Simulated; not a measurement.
# C₂H₆OS: single points with varied inputs

Aim: run C₂H₆OS under a spread of inputs, and see what each costs and gives.

Program: an electronic-structure code, Gaussian basis. Level of theory: the settings change from run to run. These are calculated values, not measurements.

### 1 The relaxed structure

The structure was relaxed beforehand with PBE0-D4 in a triple-zeta def2 set.

SMILES `CSCO`, 10 atoms, charge 0, spin multiplicity 1.

Atoms are counted from 1 here; the program's logs count them from 0.

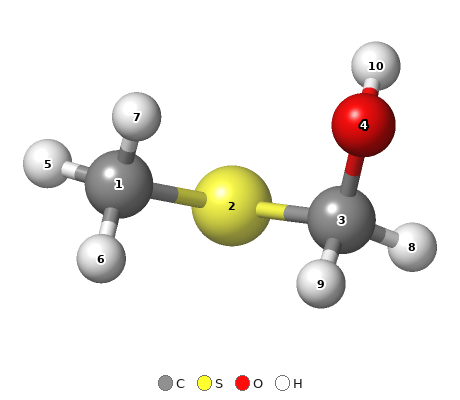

The structure; carbon grey, sulfur yellow, oxygen red, hydrogen white; atoms are numbered from 1 in the order of the file.

As a file:

```csv
atom,x (Å),y (Å),z (Å)
C1,-1.1632,0.9060,-0.4130
S2,-0.7977,-0.8553,-0.4195
C3,0.6911,-0.8553,0.5954
O4,1.7840,-0.1909,0.0264
H5,-1.9836,1.0691,-1.1119
H6,-1.4713,1.2377,0.5799
H7,-0.2948,1.4755,-0.7429
H8,0.8978,-1.9144,0.7907
H9,0.4889,-0.3592,1.5462
H10,1.9319,-0.5644,-0.8483
```

### 2 wB97X/def2-TZVP

Options: unrestricted orbitals, finite nuclei, the search for lower states set to full.

Contents of in.yaml:

```yaml
crystal:
  periodic: [false, false, false]
  atoms:
    - {symbol: C, position_ang: [-1.163217, 0.906006, -0.412989]}
    - {symbol: S, position_ang: [-0.797716, -0.855329, -0.419487]}
    - {symbol: C, position_ang: [0.691134, -0.855271, 0.595392]}
    - {symbol: O, position_ang: [1.783978, -0.190871, 0.026356]}
    - {symbol: H, position_ang: [-1.983592, 1.069082, -1.111881]}
    - {symbol: H, position_ang: [-1.471297, 1.237666, 0.579921]}
    - {symbol: H, position_ang: [-0.294782, 1.475486, -0.742896]}
    - {symbol: H, position_ang: [0.897778, -1.914412, 0.790677]}
    - {symbol: H, position_ang: [0.488914, -0.359159, 1.546212]}
    - {symbol: H, position_ang: [1.931901, -0.564396, -0.848305]}
basis:
  gaussian: {orbitals: def2-TZVP, nuclear_model: gaussian}
magnetization: {spin_polarized: true, initial_magnetization: 0}
hamiltonian: {xc: {name: wB97X}}
scf: {lower_state_search: full}
output: {forces: true}
```

Started as:

```console
$ dft run in.yaml --threads 2 --pin off --events-out ev --progress --plain --max-ram 4352MiB
```

Log, shortened:

```text
Functional definition: wB97X
  name "wB97X"
  cite "Chai & Head-Gordon, J. Chem. Phys. 128, 084106 (2008) doi:10.1063/1.2834918"
  cite "Becke, J. Chem. Phys. 107, 8554 (1997) doi:10.1063/1.475007"
[...]
  # The coefficients of nought are those of the uniform gas.
[...]
      + exact_x_lr(omega)
[...]
      + integral(e_c_pw_opposite_spin*poly(b97_u_opposite, 1, cos1, cos2, cos3, cos4))
1046 factors; their error is unknown
276 factors; integrals over basis functions are off by at most 9.6e-6 eV
[...]
mean field -15055.02012251 eV, -553.2617848429 hartree, gradient 5.4e-5 eV, S^2 0.000000; 0 other end points of the search recorded, 0 dependent functions left out
[...]
reference -15055.02009246 eV, -553.2617837387 hartree; 21, 21 occupied and 145, 145 virtual orbitals, 1046 factors
Total energy: -15055.02009246 eV, -553.2617837387 hartree
Atom 0 at    -1.163217     0.906006    -0.412989 Å, force    -0.010096    -0.022018    -0.004822 eV/Å
Atom 1 at    -0.797716    -0.855329    -0.419487 Å, force     0.064297     0.059275     0.026826 eV/Å
Atom 2 at     0.691134    -0.855271     0.595392 Å, force    -0.197136    -0.093046     0.106232 eV/Å
Atom 3 at     1.783978    -0.190871     0.026356 Å, force     0.073645    -0.001354    -0.145559 eV/Å
Atom 4 at    -1.983592     1.069082    -1.111881 Å, force     0.024689     0.008255     0.024644 eV/Å
Atom 5 at    -1.471297     1.237666     0.579921 Å, force     0.014577    -0.010106    -0.035879 eV/Å
Atom 6 at    -0.294782     1.475486    -0.742896 Å, force    -0.025914    -0.013463     0.012488 eV/Å
Atom 7 at     0.897778    -1.914412     0.790677 Å, force     0.027246     0.049698    -0.003085 eV/Å
Atom 8 at     0.488914    -0.359159     1.546212 Å, force     0.006654    -0.018693    -0.029607 eV/Å
Atom 9 at     1.931901    -0.564396    -0.848305 Å, force     0.022037     0.041453     0.048762 eV/Å
Dipole moment:    -0.027205     0.047540    -0.035072 e Å
```

Run time: 12 s. Hardware: 2 threads of AMD EPYC 7B13, shared host; peak memory 0.59 GiB.

Largest force 0.242 eV/Å, dipole 0.31 D, ⟨S²⟩ 0.000.

### 3 BHLYP/aug-cc-pVDZ

This run has density fitting with def2-universal-jkfit, D3(BJ) with three-body dispersion, high accuracy.

Changes to in.yaml since step 2:

```diff
@@ -14,6 +14,5 @@
 basis:
-  gaussian: {orbitals: def2-TZVP, nuclear_model: gaussian}
-magnetization: {spin_polarized: true, initial_magnetization: 0}
-hamiltonian: {xc: {name: wB97X}}
-scf: {lower_state_search: full}
+  gaussian: {orbitals: aug-cc-pVDZ, fitting: {mean_field: def2-universal-jkfit}}
+hamiltonian: {xc: {name: BHLYP}, dispersion: d3bjatm}
+accuracy: high
 output: {forces: true}
```

Same command.

Log, shortened:

```text
Functional definition: BHLYP
  name "BHLYP"
  cite "Becke, J. Chem. Phys. 98, 1372 (1993) doi:10.1063/1.464304"
  cite "Becke, Phys. Rev. A 38, 3098 (1988) doi:10.1103/PhysRevA.38.3098"
  cite "Lee, Yang & Parr, Phys. Rev. B 37, 785 (1988) doi:10.1103/PhysRevB.37.785"
[...]
463 factors; integrals over basis functions are off by at most 2.4e-1 eV
[...]
mean field -15052.19931235 eV, -553.1581219816 hartree, gradient 3.9e-8 eV, S^2 0.000000; 0 other end points of the search recorded, 0 dependent functions left out
[...]
reference -15052.19934667 eV, -553.1581232428 hartree; 21, 21 occupied and 129, 129 virtual orbitals, 463 factors
Total energy: -15052.45552026 eV, -553.1675374486 hartree
Atom 0 at    -1.163217     0.906006    -0.412989 Å, force    -0.083449     0.334222    -0.020947 eV/Å
Atom 1 at    -0.797716    -0.855329    -0.419487 Å, force    -0.071027    -0.235827    -0.137371 eV/Å
Atom 2 at     0.691134    -0.855271     0.595392 Å, force     0.092194    -0.100943     0.341876 eV/Å
Atom 3 at     1.783978    -0.190871     0.026356 Å, force    -0.029696    -0.269978    -0.440295 eV/Å
Atom 4 at    -1.983592     1.069082    -1.111881 Å, force     0.033267     0.010176     0.032485 eV/Å
Atom 5 at    -1.471297     1.237666     0.579921 Å, force     0.017561    -0.020207    -0.042948 eV/Å
Atom 6 at    -0.294782     1.475486    -0.742896 Å, force    -0.049800    -0.027019     0.013566 eV/Å
Atom 7 at     0.897778    -1.914412     0.790677 Å, force     0.055400     0.130022    -0.023772 eV/Å
Atom 8 at     0.488914    -0.359159     1.546212 Å, force     0.032499    -0.032753    -0.087273 eV/Å
Atom 9 at     1.931901    -0.564396    -0.848305 Å, force     0.003052     0.212306     0.364679 eV/Å
Dipole moment:    -0.035232     0.056849    -0.017610 e Å
```

Run time: 5 s. Hardware: 2 threads of AMD EPYC 7B13, shared host.

Largest force 0.517 eV/Å, dipole 0.33 D.

### 4 BHLYP/def2-TZVP

Options: high accuracy, the search for lower states set to off.

Changes to in.yaml since step 3:

```diff
@@ -14,5 +14,6 @@
 basis:
-  gaussian: {orbitals: aug-cc-pVDZ, fitting: {mean_field: def2-universal-jkfit}}
-hamiltonian: {xc: {name: BHLYP}, dispersion: d3bjatm}
+  gaussian: {orbitals: def2-TZVP}
+hamiltonian: {xc: {name: BHLYP}}
 accuracy: high
+scf: {lower_state_search: off}
 output: {forces: true}
```

Launched as before.

Log, shortened:

```text
Functional definition: BHLYP
  name "BHLYP"
  cite "Becke, J. Chem. Phys. 98, 1372 (1993) doi:10.1063/1.464304"
  cite "Becke, Phys. Rev. A 38, 3098 (1988) doi:10.1103/PhysRevA.38.3098"
  cite "Lee, Yang & Parr, Phys. Rev. B 37, 785 (1988) doi:10.1103/PhysRevB.37.785"
[...]
3098 factors; integrals over basis functions are off by at most 5.9e-9 eV
[...]
mean field -15053.61803176 eV, -553.2102589582 hartree, gradient 5.3e-8 eV, S^2 0.000000; 0 other end points of the search recorded, 0 dependent functions left out
[...]
reference -15053.61805922 eV, -553.2102599674 hartree; 21, 21 occupied and 145, 145 virtual orbitals, 3098 factors
Total energy: -15053.61805922 eV, -553.2102599674 hartree
Atom 0 at    -1.163217     0.906006    -0.412989 Å, force    -0.086973     0.276971    -0.039607 eV/Å
Atom 1 at    -0.797716    -0.855329    -0.419487 Å, force     0.092272     0.055624     0.042281 eV/Å
Atom 2 at     0.691134    -0.855271     0.595392 Å, force     0.027874    -0.097194     0.316241 eV/Å
Atom 3 at     1.783978    -0.190871     0.026356 Å, force    -0.144428    -0.385349    -0.405657 eV/Å
Atom 4 at    -1.983592     1.069082    -1.111881 Å, force     0.217062    -0.031852     0.193118 eV/Å
Atom 5 at    -1.471297     1.237666     0.579921 Å, force     0.090640    -0.086365    -0.276885 eV/Å
Atom 6 at    -0.294782     1.475486    -0.742896 Å, force    -0.256063    -0.152913     0.098624 eV/Å
Atom 7 at     0.897778    -1.914412     0.790677 Å, force    -0.002712     0.344945    -0.061131 eV/Å
Atom 8 at     0.488914    -0.359159     1.546212 Å, force     0.070433    -0.156609    -0.291427 eV/Å
Atom 9 at     1.931901    -0.564396    -0.848305 Å, force    -0.008106     0.232741     0.424443 eV/Å
Dipole moment:    -0.038033     0.040010    -0.036727 e Å
Checks for a lower state left out: stability, starts, cluster_reference, orbital_swaps, neighbouring_geometries, increment
```

Run time: 11 s. Hardware: 2 threads of AMD EPYC 7B13, shared host; peak memory 0.72 GiB.

Largest force 0.578 eV/Å, dipole 0.32 D.

### 5 PBE-QIDH/aug-cc-pVDZ

This run has density fitting with cc-pVTZ-jkfit, relativity set to none.

Changes to in.yaml since step 4:

```diff
@@ -14,6 +14,3 @@
 basis:
-  gaussian: {orbitals: def2-TZVP}
-hamiltonian: {xc: {name: BHLYP}}
-accuracy: high
-scf: {lower_state_search: off}
-output: {forces: true}
+  gaussian: {orbitals: aug-cc-pVDZ, fitting: {mean_field: cc-pVTZ-jkfit}}
+hamiltonian: {xc: {name: PBE-QIDH}, pseudopotentials: {relativity: none}}
```

The command is unchanged.

Log, shortened:

```text
Functional definition: PBE-QIDH
  name "PBE-QIDH"
  cite "Brémond, Sancho-García, Pérez-Jiménez & Adamo, J. Chem. Phys. 141, 031101 (2014) doi:10.1063/1.4890314"
  cite "Perdew, Burke & Ernzerhof, Phys. Rev. Lett. 77, 3865 (1996) doi:10.1103/PhysRevLett.77.3865"
[...]
538 factors; integrals over basis functions are off by at most 2.3e-1 eV
[...]
mean field -15035.48422606 eV, -552.5438538903 hartree, gradient 3.7e-6 eV, S^2 0.000000; 0 other end points of the search recorded, 0 dependent functions left out
8 core orbitals not correlated: weight in the atoms' cores, before any rotation towards them, 1.000 or more for the frozen orbitals, at most 0.000 for the correlated occupied ones
reference -15035.48424679 eV, -552.5438546524 hartree; 13, 13 occupied and 129, 129 virtual orbitals, 538 factors
second order -19.96701917 eV of doubles, -0.00000000 eV of singles
Total energy: -15042.13991985 eV, -552.7884461259 hartree
```

Run time: 2.6 s. Hardware: 2 threads of AMD EPYC 7B13, shared host.

### 6 HF/cc-pVTZ-DK

Changes to in.yaml since step 5:

```diff
@@ -14,3 +14,3 @@
 basis:
-  gaussian: {orbitals: aug-cc-pVDZ, fitting: {mean_field: cc-pVTZ-jkfit}}
-hamiltonian: {xc: {name: PBE-QIDH}, pseudopotentials: {relativity: none}}
+  gaussian: {orbitals: cc-pVTZ-DK}
+hamiltonian: {xc: {name: HF}}
```

The command is unchanged.

Log:

```text
Functional definition: HF
  name "HF"
  cite "Fock, Z. Phys. 61, 126 (1930) doi:10.1007/BF01340294"
  parent pbe
  exchange = exact_x
  correlation = 0
1381 factors; their error is unknown
mean field evaluation 1: about -15040.9966 eV, gradient 3.4e1 eV
mean field evaluation 2: about -15043.0115 eV, gradient 1.8e1 eV
mean field evaluation 4: about -15043.6311 eV, gradient 6.9e-1 eV
mean field evaluation 8: about -15043.7465 eV, gradient 4.4e-1 eV
mean field -15043.74668155 eV, -552.8474935292 hartree, gradient 1.7e-5 eV, S^2 0.000000; 0 other end points of the search recorded, 0 dependent functions left out
reference -15043.74668155 eV, -552.8474935292 hartree; 21, 21 occupied and 187, 187 virtual orbitals, 1381 factors
Total energy: -15043.74668155 eV, -552.8474935292 hartree
Relativity: scalar
```

It took 1.4 s on 2 threads of AMD EPYC 7B13, shared host.

### 7 r2SCAN/aug-pcseg-2

Set apart from the defaults: D4 dispersion.

Changes to in.yaml since step 6:

```diff
@@ -14,3 +14,3 @@
 basis:
-  gaussian: {orbitals: cc-pVTZ-DK}
-hamiltonian: {xc: {name: HF}}
+  gaussian: {orbitals: aug-pcseg-2}
+hamiltonian: {xc: {name: r2SCAN}, dispersion: d4}
```

Launched as before.

Log:

```text
Functional definition: r2SCAN
  name "r2SCAN"
  cite "Furness, Kaplan, Ning, Perdew & Sun, J. Phys. Chem. Lett. 11, 8208 (2020) doi:10.1021/acs.jpclett.0c02405"
  cite "Furness, Kaplan, Ning, Perdew & Sun, J. Phys. Chem. Lett. 11, 9248 (2020) doi:10.1021/acs.jpclett.0c03077"
  parent r2scan
  parameter k0 = 0.174
  parameter k1 = 0.065
  parameter a1 = 4.9479
  exchange = r2scan_x(k0 = k0, k1 = k1, a1 = a1)
  correlation = r2scan_c
1299 factors; their error is unknown
mean field evaluation 1: about -15041.6044 eV, gradient 7.5e1 eV
mean field evaluation 2: about -15018.9675 eV, gradient 1.2e2 eV
mean field evaluation 4: about -15053.2089 eV, gradient 8.8e0 eV
mean field evaluation 8: about -15053.3601 eV, gradient 2.3e-1 eV
mean field evaluation 16: about -15053.3063 eV, gradient 2.7e-4 eV
mean field -15053.30634310 eV, -553.1988046113 hartree, gradient 2.5e-5 eV, S^2 0.000000; 0 other end points of the search recorded, 0 dependent functions left out
reference -15053.30636650 eV, -553.1988054712 hartree; 21, 21 occupied and 305, 305 virtual orbitals, 1299 factors
Total energy: -15053.34895460 eV, -553.2003705553 hartree
```

Wall time 8 s (2 threads of AMD EPYC 7B13, shared host); peak memory 0.5 GiB.

### 8 B2GP-PLYP/aug-cc-pVDZ

This run has atoms shaken by 0.08 Å.

Contents of in.yaml:

```yaml
crystal:
  periodic: [false, false, false]
  atoms:
    - {symbol: C, position_ang: [-1.119458, 0.891915, -0.263570]}
    - {symbol: S, position_ang: [-0.635629, -0.892943, -0.514434]}
    - {symbol: C, position_ang: [0.733794, -0.873796, 0.533553]}
    - {symbol: O, position_ang: [1.772387, -0.290344, -0.021455]}
    - {symbol: H, position_ang: [-1.999772, 1.125689, -1.264401]}
    - {symbol: H, position_ang: [-1.449907, 1.198201, 0.542616]}
    - {symbol: H, position_ang: [-0.233745, 1.635566, -0.692199]}
    - {symbol: H, position_ang: [1.071310, -1.849297, 0.790315]}
    - {symbol: H, position_ang: [0.442678, -0.419224, 1.628574]}
    - {symbol: H, position_ang: [1.984700, -0.525882, -0.784715]}
basis:
  gaussian: {orbitals: aug-cc-pVDZ}
hamiltonian: {xc: {name: B2GP-PLYP}}
```

The command is unchanged.

Log, shortened:

```text
Functional definition: B2GP-PLYP
  name "B2GP-PLYP"
  cite "Karton, Tarnopolsky, Lamère, Schatz & Martin, J. Phys. Chem. A 112, 12868 (2008) doi:10.1021/jp801805p"
  cite "Becke, Phys. Rev. A 38, 3098 (1988) doi:10.1103/PhysRevA.38.3098"
  cite "Lee, Yang & Parr, Phys. Rev. B 37, 785 (1988) doi:10.1103/PhysRevB.37.785"
[...]
1477 factors; integrals over basis functions are off by at most 9.3e-4 eV
[...]
mean field -15034.00107195 eV, -552.4893489823 hartree, gradient 5.5e-6 eV, S^2 0.000000; 0 other end points of the search recorded, 0 dependent functions left out
8 core orbitals not correlated: weight in the atoms' cores, before any rotation towards them, 1.000 or more for the frozen orbitals, at most 0.000 for the correlated occupied ones
reference -15034.00122116 eV, -552.4893544657 hartree; 13, 13 occupied and 129, 129 virtual orbitals, 1477 factors
second order -20.31460841 eV of doubles, -0.00000000 eV of singles
Total energy: -15041.31448019 eV, -552.7581117779 hartree
```

Run time: 4.6 s. Hardware: 2 threads of AMD EPYC 7B13, shared host.

### 9 PBE-QIDH/cc-pVTZ

Contents of in.yaml:

```yaml
crystal:
  periodic: [false, false, false]
  atoms:
    - {symbol: C, position_ang: [-1.163217, 0.906006, -0.412989]}
    - {symbol: S, position_ang: [-0.797716, -0.855329, -0.419487]}
    - {symbol: C, position_ang: [0.691134, -0.855271, 0.595392]}
    - {symbol: O, position_ang: [1.783978, -0.190871, 0.026356]}
    - {symbol: H, position_ang: [-1.983592, 1.069082, -1.111881]}
    - {symbol: H, position_ang: [-1.471297, 1.237666, 0.579921]}
    - {symbol: H, position_ang: [-0.294782, 1.475486, -0.742896]}
    - {symbol: H, position_ang: [0.897778, -1.914412, 0.790677]}
    - {symbol: H, position_ang: [0.488914, -0.359159, 1.546212]}
    - {symbol: H, position_ang: [1.931901, -0.564396, -0.848305]}
basis:
  gaussian: {orbitals: cc-pVTZ}
hamiltonian: {xc: {name: PBE-QIDH}}
```

The command is unchanged.

Log, shortened:

```text
Functional definition: PBE-QIDH
  name "PBE-QIDH"
  cite "Brémond, Sancho-García, Pérez-Jiménez & Adamo, J. Chem. Phys. 141, 031101 (2014) doi:10.1063/1.4890314"
  cite "Perdew, Burke & Ernzerhof, Phys. Rev. Lett. 77, 3865 (1996) doi:10.1103/PhysRevLett.77.3865"
[...]
1190 factors; integrals over basis functions are off by at most 1.1e-3 eV
[...]
mean field -15036.85336765 eV, -552.5941689159 hartree, gradient 4.1e-6 eV, S^2 0.000000; 0 other end points of the search recorded, 0 dependent functions left out
8 core orbitals not correlated: weight in the atoms' cores, before any rotation towards them, 1.000 or more for the frozen orbitals, at most 0.000 for the correlated occupied ones
reference -15036.85337776 eV, -552.5941692873 hartree; 13, 13 occupied and 187, 187 virtual orbitals, 1190 factors
second order -23.63427757 eV of doubles, -0.00000000 eV of singles
Total energy: -15044.73147028 eV, -552.8836838475 hartree
```

Run time: 5 s. Hardware: 2 threads of AMD EPYC 7B13, shared host.

### 10 CAM-B3LYP/6-31G

Set apart from the defaults: D3(BJ) with three-body dispersion, relativity set to none, high accuracy.

Changes to in.yaml since step 9:

```diff
@@ -14,3 +14,5 @@
 basis:
-  gaussian: {orbitals: cc-pVTZ}
-hamiltonian: {xc: {name: PBE-QIDH}}
+  gaussian: {orbitals: 6-31G}
+hamiltonian: {xc: {name: CAM-B3LYP}, dispersion: d3bjatm, pseudopotentials: {relativity: none}}
+accuracy: high
+output: {forces: true}
```

Same command.

Log, shortened:

```text
Functional definition: CAM-B3LYP
  name "CAM-B3LYP"
  cite "Yanai, Tew & Handy, Chem. Phys. Lett. 393, 51 (2004) doi:10.1016/j.cplett.2004.06.011"
  cite "Iikura, Tsuneda, Yanai & Hirao, J. Chem. Phys. 115, 3540 (2001) doi:10.1063/1.1383587"
  cite "Becke, Phys. Rev. A 38, 3098 (1988) doi:10.1103/PhysRevA.38.3098"
  cite "Lee, Yang & Parr, Phys. Rev. B 37, 785 (1988) doi:10.1103/PhysRevB.37.785"
  cite "Vosko, Wilk & Nusair, Can. J. Phys. 58, 1200 (1980) doi:10.1139/p80-159"
[...]
  # Exact exchange under (alpha + beta erf(omega r))/r, Becke's under what is left of 1/r.
[...]
1333 factors; integrals over basis functions are off by at most 3.9e-9 eV
380 factors; integrals over basis functions are off by at most 1.9e-9 eV
[...]
mean field -15049.37035045 eV, -553.0541595493 hartree, gradient 6.9e-8 eV, S^2 0.000000; 0 other end points of the search recorded, 0 dependent functions left out
[...]
Atom 0 at    -1.163217     0.906006    -0.412989 Å, force    -0.358933     1.294628    -0.083732 eV/Å
Atom 1 at    -0.797716    -0.855329    -0.419487 Å, force    -0.871409    -1.374063    -0.820895 eV/Å
Atom 2 at     0.691134    -0.855271     0.595392 Å, force     0.220677    -0.602133     1.574001 eV/Å
Atom 3 at     1.783978    -0.190871     0.026356 Å, force     0.462124     0.611498    -0.019214 eV/Å
Atom 4 at    -1.983592     1.069082    -1.111881 Å, force     0.004499     0.069483     0.021462 eV/Å
Atom 5 at    -1.471297     1.237666     0.579921 Å, force     0.012702     0.059393    -0.011749 eV/Å
Atom 6 at    -0.294782     1.475486    -0.742896 Å, force     0.010310     0.031000     0.049396 eV/Å
Atom 7 at     0.897778    -1.914412     0.790677 Å, force     0.019971     0.050941     0.055801 eV/Å
Atom 8 at     0.488914    -0.359159     1.546212 Å, force     0.060744    -0.046120    -0.035396 eV/Å
Atom 9 at     1.931901    -0.564396    -0.848305 Å, force     0.439315    -0.094627    -0.729674 eV/Å
Dipole moment:    -0.043069     0.043864    -0.029046 e Å
```

It took 3.2 s on 2 threads of AMD EPYC 7B13, shared host.

Largest force 1.822 eV/Å, dipole 0.33 D.

### 11 The runs in one table

```csv
level,charge,multiplicity,geometry,functions,energy (eV),time
wB97X/def2-TZVP,0,1,relaxed,166,-15055.020,12 s
BHLYP/aug-cc-pVDZ,0,1,relaxed,150,-15052.456,5 s
BHLYP/def2-TZVP,0,1,relaxed,166,-15053.618,11 s
PBE-QIDH/aug-cc-pVDZ,0,1,relaxed,150,-15042.140,2.6 s
HF/cc-pVTZ-DK,0,1,relaxed,208,-15043.747,1.4 s
r2SCAN/aug-pcseg-2,0,1,relaxed,326,-15053.349,8 s
B2GP-PLYP/aug-cc-pVDZ,0,1,shaken,150,-15041.314,4.6 s
PBE-QIDH/cc-pVTZ,0,1,relaxed,208,-15044.731,5 s
CAM-B3LYP/6-31G,0,1,relaxed,52,-15049.513,3.2 s
```

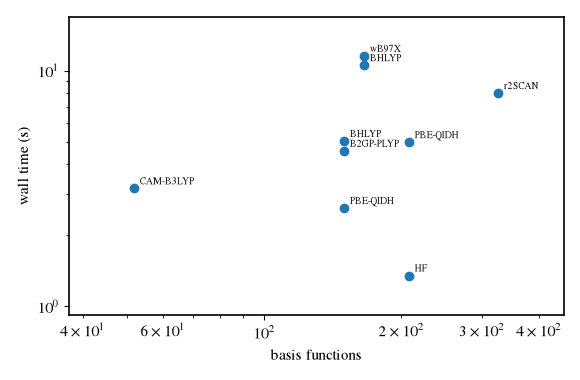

Wall time against the number of basis functions (shared host).

### 12 Outcome

```
                                         quantity                  value
                                             runs                      9
                                         quickest   HF/cc-pVTZ-DK, 1.4 s
                                          slowest  wB97X/def2-TZVP, 12 s
spread of total energies, same state and geometry                12.9 eV
                  dipole, same state and geometry         0.31 to 0.33 D
```

**Reading.** wB97X/def2-TZVP took 9 times as long as HF/cc-pVTZ-DK. The jobs differ in tasks and options as well as level. Total energies at one charge and spin differ by 13 eV between levels, so only differences within one level mean anything. Some of these runs are scalar-relativistic and others not, which shifts the totals of all-electron atoms past neon by eV; core potentials, where a basis has them, take the core out of the total altogether. At the PBE0-D4/def2-TZVP geometry and in the same state, runs without warnings or point charges leave forces up to 1.82 eV/Å (CAM-B3LYP/6-31G). At that geometry and state the dipole changes by 6 % between the lowest and highest value.
